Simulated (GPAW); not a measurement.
# Bands of KMgH₃ along high-symmetry lines

KMgH₃, cubic, space group Pm3̄m (No. 221); a = 4.025 Å. The plot shows bands taken from an LDA calculation by GPAW (a plane-wave cutoff of 600 eV). Dots are the computed points. Zero is the top of the valence band.

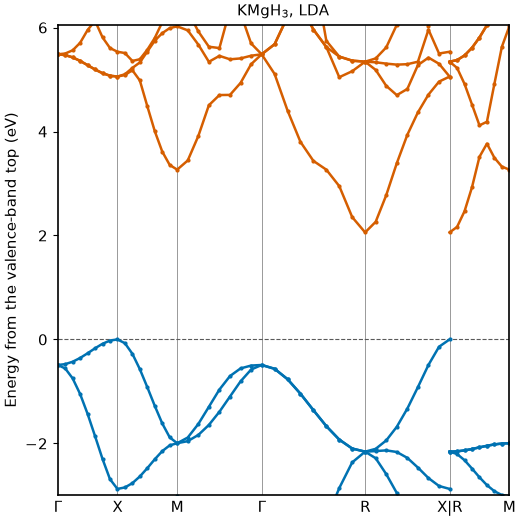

**Where on the path is the highest filled state?** At X.

**Where is the bottom of the conduction band?** At R.

**Is the gap on this path direct, and how large is it?** Indirect, 2.06 eV; the smallest vertical gap is 4.22 eV.

LDA as a rule gives too small a gap, so the measured one is probably larger.

Wall times in the study that this comes from, which may hold more runs than are used here (GPAW, LDA, KMgH3, 5 atoms, cutoff 600 eV), all on 4 MPI ranks of Arm Neoverse V1, shared host:

| run | k-mesh | wall time |
| --- | --- | --- |
| SCF | 6×6×6 | 8 s |
| bands | – | 13 s |

Each time is that of one step. Some steps read the files of earlier runs, which need not all be listed here.
